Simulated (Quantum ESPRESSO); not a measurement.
# Bilayer T-TiS2: surface electronic structure, part 3 of 9

Aim: the bands that angle-resolved photoemission would see on bilayer T-TiS2, and the vacuum level.

Quantum ESPRESSO 7.5; DFT, PBE, plane waves, ultrasoft GBRV pseudopotentials, scalar-relativistic.

So far. Step 2 (The crystal that the slab is cut from: self-consistent …): The run ends at a pressure of 0.57 GPa, with forces up to 0.13 eV/Å.

## Step 4: Projected DOS and spectra

projwfc.x splits the states by atom and shell, which the spectra need, since each shell has its own cross section.

Contents of projwfc.in:

```
&projwfc
  prefix = 'pes'
  outdir = './tmp'
  filpdos = 'pes'
  ngauss = 0
  degauss = 0.00735
  DeltaE = 0.05
  Emin = -23.06
  Emax = 18.94
/
```

Started as:

```
> OMP_NUM_THREADS=1 mpirun -n 8 projwfc.x -nk 8 -in projwfc.in > projwfc.out
```

What it wrote:

```text
[banner, memory and clock lines left out]
Program PROJWFC v.7.5 starts

          URL

     ./tmp/pes.save/

     IMPORTANT: XC functional enforced from input :
     Exchange-correlation= PBE
                           (   1   4   3   4   0   0   0)
     Any further DFT definition will be discarded
     Please, verify this is what you really want

     G-vector sticks info

     Check: negative core charge=   -0.000003

     negative rho (up, down):  4.842E-03 0.000E+00

     Gaussian broadening (read from input): ngauss,degauss=   0    0.007350

     Calling projwave ....

  Problem Sizes
  natomwfc =           54
  nbnd     =           48
  nkstot   =          138
  npwx     =         5361
  nkb      =          162

     Atomic states used for projection
     (read from pseudopotential files):

     state #   1: atom   1 (Ti ), wfc  1 (l=0 m= 1)
     state #   2: atom   1 (Ti ), wfc  2 (l=1 m= 1)
     state #   3: atom   1 (Ti ), wfc  2 (l=1 m= 2)
     state #   4: atom   1 (Ti ), wfc  2 (l=1 m= 3)
     state #   5: atom   1 (Ti ), wfc  3 (l=0 m= 1)
     state #   6: atom   1 (Ti ), wfc  4 (l=2 m= 1)
     state #   7: atom   1 (Ti ), wfc  4 (l=2 m= 2)
     state #   8: atom   1 (Ti ), wfc  4 (l=2 m= 3)
     state #   9: atom   1 (Ti ), wfc  4 (l=2 m= 4)
     state #  10: atom   1 (Ti ), wfc  4 (l=2 m= 5)
     state #  11: atom   2 (Ti ), wfc  1 (l=0 m= 1)
     state #  12: atom   2 (Ti ), wfc  2 (l=1 m= 1)
     state #  13: atom   2 (Ti ), wfc  2 (l=1 m= 2)
     state #  14: atom   2 (Ti ), wfc  2 (l=1 m= 3)
     state #  15: atom   2 (Ti ), wfc  3 (l=0 m= 1)
     state #  16: atom   2 (Ti ), wfc  4 (l=2 m= 1)
[...]
state #  23: atom   3 (Ti ), wfc  2 (l=1 m= 2)
     state #  24: atom   3 (Ti ), wfc  2 (l=1 m= 3)
     state #  25: atom   3 (Ti ), wfc  3 (l=0 m= 1)
     state #  26: atom   3 (Ti ), wfc  4 (l=2 m= 1)
     state #  27: atom   3 (Ti ), wfc  4 (l=2 m= 2)
     state #  28: atom   3 (Ti ), wfc  4 (l=2 m= 3)
     state #  29: atom   3 (Ti ), wfc  4 (l=2 m= 4)
     state #  30: atom   3 (Ti ), wfc  4 (l=2 m= 5)
     state #  31: atom   4 (S  ), wfc  1 (l=0 m= 1)
     state #  32: atom   4 (S  ), wfc  2 (l=1 m= 1)
     state #  33: atom   4 (S  ), wfc  2 (l=1 m= 2)
     state #  34: atom   4 (S  ), wfc  2 (l=1 m= 3)
     state #  35: atom   5 (S  ), wfc  1 (l=0 m= 1)
     state #  36: atom   5 (S  ), wfc  2 (l=1 m= 1)
     state #  37: atom   5 (S  ), wfc  2 (l=1 m= 2)
     state #  38: atom   5 (S  ), wfc  2 (l=1 m= 3)
     state #  39: atom   6 (S  ), wfc  1 (l=0 m= 1)
     state #  40: atom   6 (S  ), wfc  2 (l=1 m= 1)
     state #  41: atom   6 (S  ), wfc  2 (l=1 m= 2)
     state #  42: atom   6 (S  ), wfc  2 (l=1 m= 3)
     state #  43: atom   7 (S  ), wfc  1 (l=0 m= 1)
     state #  44: atom   7 (S  ), wfc  2 (l=1 m= 1)
     state #  45: atom   7 (S  ), wfc  2 (l=1 m= 2)
     state #  46: atom   7 (S  ), wfc  2 (l=1 m= 3)
     state #  47: atom   8 (S  ), wfc  1 (l=0 m= 1)
     state #  48: atom   8 (S  ), wfc  2 (l=1 m= 1)
     state #  49: atom   8 (S  ), wfc  2 (l=1 m= 2)
     state #  50: atom   8 (S  ), wfc  2 (l=1 m= 3)
     state #  51: atom   9 (S  ), wfc  1 (l=0 m= 1)
     state #  52: atom   9 (S  ), wfc  2 (l=1 m= 1)
     state #  53: atom   9 (S  ), wfc  2 (l=1 m= 2)
     state #  54: atom   9 (S  ), wfc  2 (l=1 m= 3)

 k =   0.0000000000  0.0000000000  0.0000000000
==== e(   1) =   -50.72028 eV ====
     psi = 0.979*[#  21]+0.007*[#  32]+0.007*[#  52]+0.003*[#  25]+0.002*[#  31]
          +0.002*[#  51]
    |psi|^2 = 1.000
==== e(   2) =   -50.71864 eV ====
     psi = 0.979*[#   1]+0.007*[#  36]+0.007*[#  44]+0.003*[#   5]+0.002*[#  35]
          +0.002*[#  43]
    |psi|^2 = 1.000
==== e(   3) =   -50.71727 eV ====
     psi = 0.979*[#  11]+0.007*[#  40]+0.007*[#  48]+0.003*[#  15]+0.002*[#  39]
          +0.002*[#  47]
    |psi|^2 = 1.000
==== e(   4) =   -26.95084 eV ====
     psi = 0.990*[#  22]+0.004*[#  31]+0.004*[#  51]
    |psi|^2 = 0.999
==== e(   5) =   -26.94929 eV ====
     psi = 0.990*[#   2]+0.004*[#  35]+0.004*[#  43]
    |psi|^2 = 0.999
==== e(   6) =   -26.94762 eV ====
     psi = 0.990*[#  12]+0.004*[#  39]+0.004*[#  47]
    |psi|^2 = 0.999
==== e(   7) =   -26.90115 eV ====
     psi = 0.498*[#  23]+0.498*[#  24]
    |psi|^2 = 0.999
==== e(   8) =   -26.90115 eV ====
     psi = 0.498*[#  23]+0.498*[#  24]
    |psi|^2 = 0.999
==== e(   9) =   -26.90014 eV ====
     psi = 0.498*[#   3]+0.498*[#   4]
    |psi|^2 = 0.999
==== e(  10) =   -26.90014 eV ====
     psi = 0.498*[#   3]+0.498*[#   4]
    |psi|^2 = 0.999
==== e(  11) =   -26.89862 eV ====
     psi = 0.498*[#  13]+0.498*[#  14]
    |psi|^2 = 0.999
==== e(  12) =   -26.89862 eV ====
     psi = 0.498*[#  13]+0.498*[#  14]
    |psi|^2 = 0.999
==== e(  13) =    -6.67676 eV ====
     psi = 0.141*[#  35]+0.137*[#   5]+0.132*[#  47]+0.127*[#  15]+0.118*[#  43]
          +0.109*[#  39]+0.077*[#  25]+0.073*[#  31]+0.072*[#  51]+0.003*[#   1]
          +0.003*[#  11]+0.002*[#  21]+0.001*[#  44]+0.001*[#  40]
    |psi|^2 = 1.000
==== e(  14) =    -6.55364 eV ====
     psi = 0.257*[#  25]+0.248*[#  51]+0.246*[#  31]+0.058*[#  35]+0.050*[#  47]
          +0.040*[#   5]+0.033*[#  15]+0.023*[#  43]+0.018*[#  39]+0.007*[#  21]
          +0.006*[#  32]+0.006*[#  52]+0.003*[#  44]+0.003*[#  40]+0.001*[#   1]

    |psi|^2 = 1.000
==== e(  15) =    -6.53335 eV ====
     psi = 0.186*[#  39]+0.173*[#  15]+0.171*[#  43]+0.156*[#   5]+0.149*[#  47]
          +0.131*[#  35]+0.007*[#  48]+0.006*[#  36]+0.005*[#  11]+0.004*[#   1]
          +0.003*[#  40]+0.003*[#  31]+0.003*[#  44]+0.001*[#  51]
    |psi|^2 = 1.000
==== e(  16) =    -5.41029 eV ====
     psi = 0.278*[#  43]+0.264*[#  39]+0.223*[#  35]+0.206*[#  47]+0.005*[#  48]
          +0.005*[#  36]+0.004*[#   2]+0.004*[#  12]+0.003*[#  51]+0.002*[#  32]
          +0.001*[#  52]
    |psi|^2 = 0.996
[...]
psi = 0.347*[#  31]+0.345*[#  51]+0.095*[#  47]+0.079*[#  35]+0.062*[#  39]
          +0.048*[#  43]+0.005*[#  22]+0.003*[#  40]+0.003*[#  44]+0.002*[#  52]
          +0.002*[#  32]+0.001*[#  12]
[...]
psi = 0.178*[#  35]+0.178*[#  47]+0.173*[#  39]+0.173*[#  43]+0.143*[#  31]
          +0.142*[#  51]+0.003*[#   2]+0.003*[#  12]+0.002*[#  22]
[...]
psi = 0.149*[#  36]+0.147*[#  48]+0.128*[#  44]+0.126*[#  40]+0.107*[#  32]
          +0.106*[#  52]+0.048*[#   6]+0.047*[#  16]+0.036*[#  26]+0.013*[#   5]
          +0.013*[#  15]+0.011*[#  43]+0.011*[#  39]+0.010*[#  25]+0.008*[#  35]
          +0.008*[#  47]+0.007*[#  51]+0.007*[#  31]+0.004*[#   1]+0.003*[#  11]
          +0.003*[#  21]
[...]
psi = 0.239*[#  32]+0.236*[#  52]+0.122*[#  26]+0.100*[#  48]+0.093*[#  36]
[...]
+0.003*[#  32]+0.003*[#  52]+0.003*[#  21]
[...]
+0.131*[#  51]+0.003*[#   2]+0.003*[#  12]+0.002*[#  22]
[...]
+0.002*[#  21]
[...]
+0.002*[#  11]
[...]
+0.003*[#  21]
[...]
+0.013*[#  53]+0.013*[#  54]+0.007*[#  27]+0.007*[#  28]
[...]
+0.044*[#  53]+0.044*[#  54]
[...]
+0.044*[#  53]+0.044*[#  54]
[...]
+0.056*[#  37]+0.056*[#  38]
[...]
+0.056*[#  37]+0.056*[#  38]
[...]
+0.075*[#  53]+0.075*[#  54]
[...]
+0.001*[#  35]+0.001*[#  47]+0.001*[#  51]
[...]
+0.003*[#  39]+0.003*[#  43]+0.003*[#  47]
[...]
+0.006*[#  39]+0.004*[#  31]+0.004*[#  51]
[...]
k =   0.0000000000  0.0000000000 -0.0948866161
[...]
+0.002*[#  51]
[...]
psi = 0.990*[#  22]+0.004*[#  31]+0.004*[#  51]
[...]
psi = 0.990*[#   2]+0.004*[#  35]+0.004*[#  43]
[...]
psi = 0.990*[#  12]+0.004*[#  39]+0.004*[#  47]
[...]
psi = 0.498*[#  23]+0.498*[#  24]
[...]
psi = 0.498*[#  23]+0.498*[#  24]
[...]
psi = 0.498*[#   3]+0.498*[#   4]
[...]
psi = 0.498*[#   3]+0.498*[#   4]
[...]
+0.003*[#  11]+0.003*[#   1]+0.003*[#  21]
[...]
+0.001*[#  22]+0.001*[#  43]+0.001*[#  39]
[...]
+0.114*[#  46]+0.111*[#  37]+0.111*[#  38]
[...]
+0.114*[#  46]+0.111*[#  37]+0.111*[#  38]
[...]
+0.096*[#   8]+0.045*[#   9]+0.045*[#  10]
[...]
+0.096*[#   8]+0.045*[#   9]+0.045*[#  10]
[...]
+0.006*[#  39]+0.005*[#  31]+0.005*[#  51]
[...]
k =   0.0000000000  0.0641500299  0.0000000000
[...]
psi = 0.990*[#  22]+0.004*[#  31]+0.004*[#  51]
[...]
psi = 0.989*[#   2]+0.004*[#  35]+0.004*[#  43]
[...]
psi = 0.990*[#  12]+0.004*[#  39]+0.004*[#  47]
[...]
k =   0.0000000000  0.0641500299  0.0474433080
[...]
psi = 0.990*[#  22]+0.004*[#  31]+0.004*[#  51]
[...]
psi = 0.989*[#   2]+0.004*[#  35]+0.004*[#  43]
[...]
psi = 0.990*[#  12]+0.004*[#  39]+0.004*[#  47]
[...]
+0.001*[#   6]+0.001*[#  16]
[...]
+0.001*[#  51]+0.001*[#  47]
[...]
+0.001*[#  52]+0.001*[#   5]
[...]
+0.003*[#  27]+0.003*[#  28]
[...]
k =   0.0000000000  0.0641500299 -0.0948866161
[...]
psi = 0.990*[#  22]+0.004*[#  31]+0.004*[#  51]
[...]
psi = 0.989*[#   2]+0.004*[#  35]+0.004*[#  43]
[...]
psi = 0.990*[#  12]+0.004*[#  39]+0.004*[#  47]
[...]
psi = 0.498*[#   3]+0.498*[#   4]
[...]
psi = 0.498*[#  13]+0.498*[#  14]
[...]
+0.010*[#  33]+0.010*[#  34]+0.010*[#  53]+0.010*[#  54]
[...]
+0.027*[#  53]+0.027*[#  54]+0.022*[#  27]+0.022*[#  28]
[...]
k =   0.0000000000  0.1283000598  0.0000000000
[...]
psi = 0.989*[#  22]+0.003*[#  31]+0.003*[#  51]
[...]
psi = 0.989*[#   2]+0.003*[#  35]+0.003*[#  43]
[...]
psi = 0.989*[#  12]+0.003*[#  39]+0.003*[#  47]
[...]
psi = 0.497*[#  23]+0.497*[#  24]
[...]
psi = 0.497*[#   3]+0.497*[#   4]
[...]
psi = 0.497*[#  13]+0.497*[#  14]
[...]
psi = 0.498*[#  23]+0.498*[#  24]
[...]
psi = 0.498*[#   3]+0.498*[#   4]
[...]
psi = 0.498*[#  13]+0.498*[#  14]
[...]
+0.003*[#  11]+0.002*[#  21]+0.001*[#  44]+0.001*[#  40]
[...]
[... cut ...]
=   -26.94615 eV ====
[...]
+0.002*[#  50]
[...]
+0.005*[#  20]+0.001*[#  25]+0.002*[#  36]+0.001*[#  48]
[...]
+0.002*[#  10]+0.001*[#  32]+0.001*[#  52]
[...]
+0.001*[#  44]+0.001*[#  52]
[...]
+0.001*[#  24]+0.001*[#  13]+0.001*[#  14]
[...]
+0.001*[#  47]
[...]
+0.001*[#   6]+0.001*[#  47]+0.001*[#  39]+0.001*[#  35]
[...]
+0.001*[#  20]+0.001*[#   5]+0.001*[#  15]
[...]
+0.001*[#  31]+0.001*[#  51]
[...]
+0.005*[#  28]
[...]
+0.002*[#  18]
[...]
+0.006*[#   8]
[...]
+0.001*[#  43]+0.001*[#   2]+0.001*[#  25]
[...]
+0.002*[#  35]+0.002*[#  47]+0.002*[#  31]+0.002*[#  51]
[...]
+0.001*[#  16]+0.001*[#  26]
[...]
+0.003*[#  19]+0.003*[#  20]+0.003*[#   9]+0.003*[#  10]
[...]
+0.006*[#  15]+0.005*[#  31]+0.005*[#  51]+0.004*[#  25]
[...]
+0.001*[#  31]+0.001*[#  51]
[...]
+0.002*[#  22]+0.001*[#   6]+0.001*[#  16]
[...]
+0.001*[#  28]
    |psi|^2 = 0.985
==== e(  37) =     7.64226 eV ====
     psi = 0.170*[#   6]+0.161*[#  16]+0.108*[#  26]+0.035*[#   7]+0.035*[#   8]
[...]
+0.007*[#  34]+0.007*[#  53]+0.007*[#  54]
    |psi|^2 = 0.946
==== e(  38) =     7.69196 eV ====
     psi = 0.215*[#  26]+0.135*[#  16]+0.129*[#   6]+0.039*[#  27]+0.039*[#  28]
[...]
+0.007*[#  50]+0.006*[#  37]+0.006*[#  38]
    |psi|^2 = 0.948
==== e(  39) =     7.81527 eV ====
     psi = 0.187*[#  16]+0.186*[#   6]+0.161*[#  26]+0.029*[#  17]+0.029*[#  18]
[...]
+0.007*[#  34]+0.007*[#  53]+0.007*[#  54]
    |psi|^2 = 0.952
==== e(  40) =     8.48052 eV ====
     psi = 0.247*[#   9]+0.247*[#  10]+0.161*[#  19]+0.161*[#  20]+0.023*[#   7]
[...]
|psi|^2 = 0.985
==== e(  41) =     8.48456 eV ====
     psi = 0.280*[#  29]+0.280*[#  30]+0.103*[#  19]+0.103*[#  20]+0.032*[#   9]
[...]
|psi|^2 = 0.985
==== e(  42) =     8.51479 eV ====
     psi = 0.149*[#  19]+0.149*[#  20]+0.135*[#   9]+0.135*[#  10]+0.128*[#  29]
[...]
+0.007*[#  52]
    |psi|^2 = 0.988
==== e(  43) =     8.64124 eV ====
     psi = 0.145*[#   6]+0.136*[#  16]+0.128*[#  26]+0.074*[#   9]+0.074*[#  10]
[...]
+0.005*[#  45]+0.005*[#  46]+0.004*[#  41]+0.004*[#  42]+0.004*[#  49]
          +0.004*[#  50]+0.004*[#  33]+0.004*[#  34]+0.004*[#  53]+0.004*[#  54]
          +0.002*[#  44]+0.002*[#  40]+0.002*[#  52]+0.002*[#  32]+0.002*[#  36]
          +0.002*[#  48]
    |psi|^2 = 0.985
==== e(  44) =     8.68713 eV ====
     psi = 0.163*[#  26]+0.096*[#   6]+0.094*[#  16]+0.092*[#  29]+0.092*[#  30]
          +0.057*[#   9]+0.057*[#  10]+0.055*[#  19]+0.055*[#  20]+0.024*[#  27]
          +0.024*[#  28]+0.014*[#   7]+0.014*[#   8]+0.014*[#  17]+0.014*[#  18]
          +0.008*[#  25]+0.008*[#  33]+0.008*[#  34]+0.008*[#  53]+0.008*[#  54]
          +0.006*[#  32]+0.006*[#  52]+0.005*[#  37]+0.005*[#  38]+0.005*[#  44]
          +0.005*[#   5]+0.005*[#  40]+0.005*[#  45]+0.005*[#  46]+0.005*[#  15]
          +0.005*[#  49]+0.005*[#  50]+0.005*[#  41]+0.005*[#  42
```

Wall time 3.4 s (8 MPI ranks of Arm Neoverse V2, shared host); 27 s of CPU time.

This step gave:

```
zero of energy                                 : Fermi level
share of occupied states in no projected shell : 0.0111 of the occupied states in the window
DOS at the Fermi level                         : 0.4894 states/eV/cell
```

The DOS has structure finer than the step of the table below, so its rows give means over 1 eV, whole bins alone (the curve runs from -15.3 to 2.58 eV). Peaks (eV: height): total -11.9: 22.9, -4.1: 13.6, -2.7: 26.8, 1.5: 20.4; S 3p -4.1: 10.9, -2.7: 17.6, -1.5: 8.66, 1.5: 2.74; Ti 3d -2.7: 8.44, 0.7: 8.21, 1.5: 17.2; S 3s -11.9: 21.2; Ti 4s -13.3: 0.601, -4.6: 0.482, -4.4: 0.502, 1.8: 0.219.

* holds the states left over by the projection beside any projected weight of its own. The DOS by E, zero at the Fermi level; means over each step; values in states/eV/cell:

```tsv
E (eV)	total	S 3p	Ti 3d	S 3s	Ti 4s	Ti 4p*
-14	0.117	0.00152	4.0e-5	0.0768	0.0389	8.7e-5
-13	2.31	0.0675	0.00909	1.68	0.538	0.00984
-12	9.57	0.142	0.387	8.74	0.240	0.0583
-11	4.0e-5	0	0	3.7e-5	0	0
-10	0	0	0	0	0	0
-9	0	0	0	0	0	0
-8	0	0	0	0	0	0
-7	0	0	0	0	0	0
-6	5.6e-5	4.0e-5	0	0	8.1e-6	5.4e-7
-5	2.75	2.00	0.354	0.0619	0.293	0.0351
-4	8.71	6.75	1.21	0.248	0.328	0.169
-3	11.5	7.90	3.14	0.130	0.122	0.201
-2	7.46	6.00	1.12	0.138	0.0641	0.144
-1	5.00	4.24	0.615	0.0438	0.0114	0.0905
0	2.24	0.736	1.35	0.0222	0.0179	0.113
1	8.30	1.31	6.61	0.0344	0.0370	0.311
2	8.04	1.02	6.81	0.0112	0.0635	0.133
```

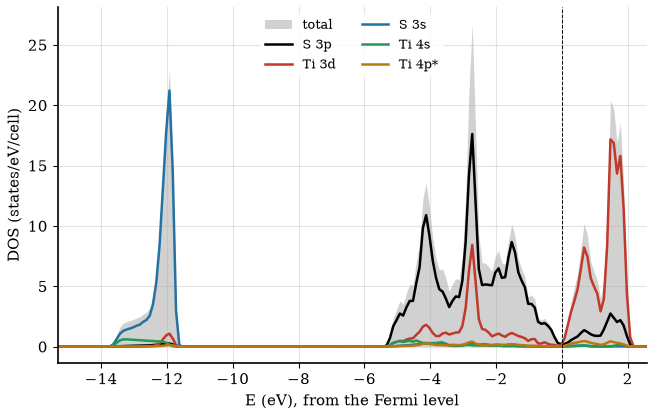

DOS against E.

This run's widths, added to any smearing of the DOS itself: Gaussian 0.1 eV, Lorentzian 0.05 eV plus 0.05 an eV of depth. Intensity against binding energy, zero at the Fermi level; values in % of the maximum within 13 eV:

```tsv
binding energy (eV)	21.2 eV	40.8 eV	1486.7 eV	8047.8 eV
0	2.09	1.70	1.28	0.381
2	36.6	25.7	23.5	6.53
4	43.5	30.0	29.9	9.74
6	1.18	0.947	1.19	0.676
8	0.273	0.381	1.06	0.945
10	0.126	0.756	3.44	3.39
12	-	19.9	99.0	99.0
14	-	1.14	6.33	6.39
```

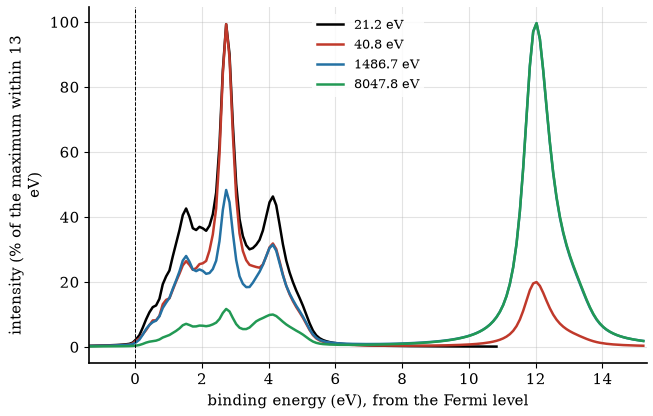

Intensity, plotted against binding energy.

Recipe: projected DOS times atomic cross section and asymmetry factor (unpolarised light, 60° from the beam), occupied states only, Fermi edge at 20 K, a Lorentzian width of 0.05 eV growing by 0.05 eV per eV of binding energy, and a resolution of 0.1 eV. Curves are cut 10 eV under the photon energy, above any shell that the free atom's threshold puts out of reach, or at the lower edge of the window: 10.9 eV at 21.2 eV, 15.3 eV at 40.8 eV, 15.3 eV at 1486.7 eV and 15.3 eV at 8047.8 eV. Matrix elements of the solid and inelastic losses aren't modelled, nor non-dipole terms, which matter above 3 keV.

Share of each shell in the spectrum's area (%), by photon energy:

```tsv
shell	21.2 eV	40.8 eV	1486.7 eV	8047.8 eV
Ti 4s	0.1	0.5	2.0	3.9
Ti 3d	33.6	68.2	3.2	0.3
S 3s	0.0	12.8	58.6	84.9
S 3p	66.2	18.5	36.1	10.8
```

Cross sections used, in Mb an electron:

```tsv
shell	21.2 eV	40.8 eV	1486.7 eV	8047.8 eV
Ti 4s	0.081	0.061	2.3e-4	4.7e-6
Ti 3d	2.5	2.0	9.2e-5	7.8e-8
S 3s	-	0.21	9.8e-4	1.5e-5
S 3p	1.1	0.14	2.5e-4	8.4e-7
```

The DOS rests on a finite mesh, so a small value at the Fermi level is uncertain. At the Fermi level the DOS is 0.49 states/eV a cell, a small value.

(Continued in part 4 of 9.)

[Logs are printed without paths, hosts, clocks, repeated set-up lines and the standing remarks that a program may print on its own settings, such as how far it seeks lower states.]

[Hosts, paths, dates, database ids (printed as entryN), source tags and the programs' standing remarks are cut or masked in the printed files.]

[Maps of the electrostatic potential energy from the unnamed code leave out the sawtooth potential of an applied field or a dipole correction, so their vacuum need not be flat; work functions include it.]
